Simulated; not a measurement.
**WNH₂ (quartet): one geometry, many settings**

Aim: run WNH₂ (quartet) at one geometry under a spread of methods and options, and see what each costs and gives.

Program: an electronic-structure code, Gaussian basis. Level of theory: the settings change from run to run. These are calculated values, not measurements.

30 further runs of the same task are left out: 8 for a known fault of the program, 9 that didn't finish, 13 set aside as unsound or not needed. Runs told in other sessions of the task aren't counted.

### Step 1. The system

The geometry is a PBE0/def2-TZVP stationary point (not a proven minimum) of the parent state, kept for this charge and spin. No spin-orbit coupling is included. Elements past krypton take def2 core potentials.

4 atoms, charge 0, spin multiplicity 4.

Atoms are counted from 1 here; the program's logs count them from 0.

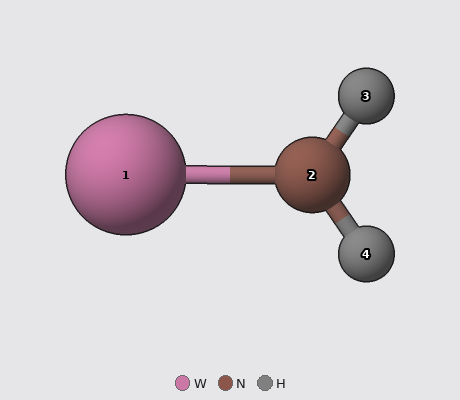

The structure; tungsten pink, nitrogen brown, hydrogen grey; atoms are numbered from 1 in the order of the file.

### Step 2. HF (ROHF)/def2-SVP

in.yaml

```yaml
crystal:
  periodic: [false, false, false]
  atoms:
    - {symbol: W, position_ang: [0.000000, 0.000000, 0.163075]}
    - {symbol: N, position_ang: [0.000000, 0.000000, -1.799428]}
    - {symbol: H, position_ang: [0.000000, 0.833754, -2.369029]}
    - {symbol: H, position_ang: [0.000000, -0.833754, -2.369029]}
basis:
  gaussian: {orbitals: def2-SVP}
magnetization: {spin_polarized: false, initial_magnetization: 3}
hamiltonian: {xc: hf}
output: {forces: true, orbitals: {seedname: orbitals}}
```

Command:

```sh
> dft run in.yaml --threads 1 --pin off --events-out ev --progress --plain --max-ram 2393MiB
```

Log:

```text
Functional definition: HF
  name "HF"
  cite "Fock, Z. Phys. 61, 126 (1930) doi:10.1007/BF01340294"
  parent pbe
  exchange = exact_x
  correlation = 0
565 factors; integrals over basis functions are off by at most 1.1e-3 eV
mean field evaluation 1: about -3313.7024 eV, gradient 3.1e1 eV
mean field evaluation 2: about -3313.7067 eV, gradient 3.1e1 eV
mean field evaluation 4: about -3316.4839 eV, gradient 2.7e0 eV
mean field evaluation 8: about -3316.5406 eV, gradient 1.4e-1 eV
mean field evaluation 16: about -3284.4843 eV, gradient 4.9e2 eV
mean field evaluation 32: about -3315.8895 eV, gradient 2.1e0 eV
mean field evaluation 64: about -3315.7024 eV, gradient 2.1e0 eV
mean field evaluation 96: about -3316.2149 eV, gradient 2.0e0 eV
mean field evaluation 128: about -3315.4058 eV, gradient 2.4e-1 eV
mean field evaluation 160: about -3314.7950 eV, gradient 3.0e0 eV
mean field evaluation 192: about -3315.9265 eV, gradient 6.8e-1 eV
mean field evaluation 224: about -3314.8188 eV, gradient 5.8e-1 eV
mean field evaluation 256: about -3313.0153 eV, gradient 8.1e-2 eV
mean field -3316.54102134 eV, -121.8806345019 hartree, gradient 2.1e-5 eV, S^2 3.750000; 5 other end points of the search recorded, 0 dependent functions left out
the calculation of the forces begins
reference -3316.54102134 eV, -121.8806345019 hartree; 13, 10 occupied and 43, 46 virtual orbitals, 565 factors
Total energy: -3316.54102134 eV, -121.8806345019 hartree
Atom 0 at     0.000000     0.000000     0.163075 Å, force    -0.000000    -0.000000    -1.523365 eV/Å
Atom 1 at     0.000000     0.000000    -1.799428 Å, force     0.000000     0.000000     1.267695 eV/Å
Atom 2 at     0.000000     0.833754    -2.369029 Å, force    -0.000000    -0.181533     0.127835 eV/Å
Atom 3 at     0.000000    -0.833754    -2.369029 Å, force     0.000000     0.181533     0.127835 eV/Å
Dipole moment:     0.000000     0.000000    -0.055632 e Å
```

Run time: 1.9 s. Hardware: 1 thread of AMD EPYC 7R43, shared host.

### Step 3. CCSD on ROHF/def2-SVP

in.yaml: that of step 2 with these lines changed.

```diff
@@ -10,3 +10,3 @@
 magnetization: {spin_polarized: false, initial_magnetization: 3}
-hamiltonian: {xc: hf}
-output: {forces: true, orbitals: {seedname: orbitals}}
+correlation: {method: ccsd, electrons: outside_noble_gas}
+output: {forces: true}
```

The command is unchanged.

Log, shortened:

```text
Functional definition: HF
  name "HF"
  cite "Fock, Z. Phys. 61, 126 (1930) doi:10.1007/BF01340294"
  parent pbe
[...]
565 factors; integrals over basis functions are off by at most 1.1e-3 eV
[...]
mean field -3316.54102134 eV, -121.8806345019 hartree, gradient 4.0e-6 eV, S^2 3.750000; 36 other end points of the search recorded, 0 dependent functions left out
[...]
determinant -3316.54102134 eV, -121.8806345019 hartree, with singles and doubles -3324.91552106 eV, -122.1883916904 hartree
determinant -3315.93389060 eV, -121.8583228590 hartree, with singles and doubles -3323.98492889 eV, -122.1541930588 hartree
determinant -3315.93245969 eV, -121.8582702740 hartree, with singles and doubles -3323.98419020 eV, -122.1541659124 hartree
determinant -3315.77377902 eV, -121.8524388669 hartree, with singles and doubles -3323.89354407 eV, -122.1508347286 hartree
[...]
unrestricted determinant -3317.09330612 eV, -121.9009305934 hartree, S^2 4.2964
5 core orbitals not correlated: weight in the atoms' cores, before any rotation towards them, 0.996 or more for the frozen orbitals, at most 0.002 for the correlated occupied ones
reference -3316.54102134 eV, -121.8806345019 hartree; 8, 5 occupied and 43, 46 virtual orbitals, 565 factors
second order -7.64269666 eV of doubles, -0.07047936 eV of singles
cycle   1  -8.37818212 eV  change   -3.7e-3 eV  update   4.8e-3
[...]
cycle  21  -8.38310182 eV  change   -9.6e-8 eV  update   1.9e-7
[...]
Total energy: -3324.92412316 eV, -122.1887078116 hartree
Atom 0 at     0.000000     0.000000     0.163075 Å, force    -0.000000    -0.000000    -1.717574 eV/Å
Atom 1 at     0.000000     0.000000    -1.799428 Å, force    -0.000000    -0.000000     2.189178 eV/Å
Atom 2 at     0.000000     0.833754    -2.369029 Å, force     0.000000     0.469728    -0.235802 eV/Å
Atom 3 at     0.000000    -0.833754    -2.369029 Å, force    -0.000000    -0.469728    -0.235802 eV/Å
Dipole moment:     0.000000     0.000000    -0.319831 e Å
```

Wall time 28 s (1 thread of AMD EPYC 7R43, shared host).

From the report: correlation -8.3831 eV; T1 0.053; largest double amplitude 0.09.

### Step 4. HF (ROHF)/def2-SVP

in.yaml: that of step 3 with these lines changed.

```diff
@@ -8,5 +8,6 @@
 basis:
-  gaussian: {orbitals: def2-SVP}
+  gaussian: {orbitals: def2-SVP, fitting: {mean_field: def2-universal-jkfit}}
 magnetization: {spin_polarized: false, initial_magnetization: 3}
-correlation: {method: ccsd, electrons: outside_noble_gas}
-output: {forces: true}
+hamiltonian: {xc: hf, pseudopotentials: {relativity: scalar}}
+scf: {lower_state_search: light}
+output: {forces: true, orbitals: {seedname: orbitals}}
```

The command is unchanged.

Log, shortened:

```text
Functional definition: HF
  name "HF"
  cite "Fock, Z. Phys. 61, 126 (1930) doi:10.1007/BF01340294"
  parent pbe
[...]
340 factors; integrals over basis functions are off by at most 1.7e-1 eV
[...]
mean field -3317.27563042 eV, -121.9076308877 hartree, gradient 2.1e-5 eV, S^2 3.750000; 4 other end points of the search recorded, 0 dependent functions left out
[...]
reference -3317.27563042 eV, -121.9076308877 hartree; 13, 10 occupied and 43, 46 virtual orbitals, 340 factors
Total energy: -3317.27563042 eV, -121.9076308877 hartree
Relativity: scalar
Atom 0 at     0.000000     0.000000     0.163075 Å, force     0.000000    -0.000000    -1.536836 eV/Å
Atom 1 at     0.000000     0.000000    -1.799428 Å, force    -0.000000     0.000000     1.283663 eV/Å
Atom 2 at     0.000000     0.833754    -2.369029 Å, force    -0.000000    -0.184173     0.126587 eV/Å
Atom 3 at     0.000000    -0.833754    -2.369029 Å, force    -0.000000     0.184173     0.126587 eV/Å
Dipole moment:     0.000000    -0.000000    -0.055831 e Å
```

Wall time 1.8 s (1 thread of AMD EPYC 7R43, shared host).

### Step 5. CCSD on ROHF/def2-SVP

in.yaml

```yaml
crystal:
  periodic: [false, false, false]
  atoms:
    - {symbol: W, position_ang: [0.000000, 0.000000, 0.163075]}
    - {symbol: N, position_ang: [0.000000, 0.000000, -1.799428]}
    - {symbol: H, position_ang: [0.000000, 0.833754, -2.369029]}
    - {symbol: H, position_ang: [0.000000, -0.833754, -2.369029]}
basis:
  gaussian: {orbitals: def2-SVP}
magnetization: {spin_polarized: false, initial_magnetization: 3}
correlation: {method: ccsd, electrons: outside_noble_gas}
```

The command is unchanged.

Log, shortened:

```text
Functional definition: HF
  name "HF"
  cite "Fock, Z. Phys. 61, 126 (1930) doi:10.1007/BF01340294"
  parent pbe
[...]
565 factors; integrals over basis functions are off by at most 1.1e-3 eV
[...]
mean field -3316.54102134 eV, -121.8806345019 hartree, gradient 4.0e-6 eV, S^2 3.750000; 36 other end points of the search recorded, 0 dependent functions left out
[...]
determinant -3316.54102134 eV, -121.8806345019 hartree, with singles and doubles -3324.91552106 eV, -122.1883916904 hartree
determinant -3315.93389060 eV, -121.8583228590 hartree, with singles and doubles -3323.98492889 eV, -122.1541930588 hartree
determinant -3315.93245969 eV, -121.8582702740 hartree, with singles and doubles -3323.98419020 eV, -122.1541659124 hartree
determinant -3315.77377902 eV, -121.8524388669 hartree, with singles and doubles -3323.89354407 eV, -122.1508347286 hartree
[...]
determinant -3313.49812564 eV, -121.7688101474 hartree, with singles and doubles -3321.45795900 eV, -122.0613286282 hartree
determinant -3313.35555120 eV, -121.7635706334 hartree, with singles and doubles -3321.08828190 eV, -122.0477432454 hartree
determinant -3313.34547070 eV, -121.7632001821 hartree, with singles and doubles -3321.06980398 eV, -122.0470641944 hartree
unrestricted determinant -3317.09330612 eV, -121.9009305934 hartree, S^2 4.2964
5 core orbitals not correlated: weight in the atoms' cores, before any rotation towards them, 0.996 or more for the frozen orbitals, at most 0.002 for the correlated occupied ones
reference -3316.54102134 eV, -121.8806345019 hartree; 8, 5 occupied and 43, 46 virtual orbitals, 565 factors
second order -7.64269666 eV of doubles, -0.07047936 eV of singles
cycle   1  -8.37818216 eV  change   -3.7e-3 eV  update   4.8e-3
[...]
cycle  13  -8.38309806 eV  change   -3.2e-6 eV  update   9.7e-6
Total energy: -3324.92411939 eV, -122.1887076732 hartree
```

Wall time 24 s (1 thread of AMD EPYC 7R43, shared host).

From the report: correlation -8.3831 eV; T1 0.053; largest double amplitude 0.09.

### Step 6. All runs side by side

```
                              level         correlated  functions  energy (eV)   time
                 HF (ROHF)/def2-SVP                            56   -3316.5410  1.9 s
              CCSD on ROHF/def2-SVP  outside noble gas         56   -3324.9241   28 s
HF (ROHF)/def2-SVP (relativity set)                            56   -3317.2756  1.8 s
              CCSD on ROHF/def2-SVP  outside noble gas         56   -3324.9241   24 s
```

### Step 7. Summary of results

| quantity | value |
| --- | --- |
| runs | 4 |
| quickest | HF (ROHF)/def2-SVP (relativity set), 1.8 s |
| slowest | CCSD on ROHF/def2-SVP, 28 s |

**Reading.** Total energies in different bases, with other cores or another treatment of relativity can't be set against each other. CCSD on ROHF/def2-SVP took 15 times as long as HF (ROHF)/def2-SVP (relativity set); the jobs differ in more than the method.
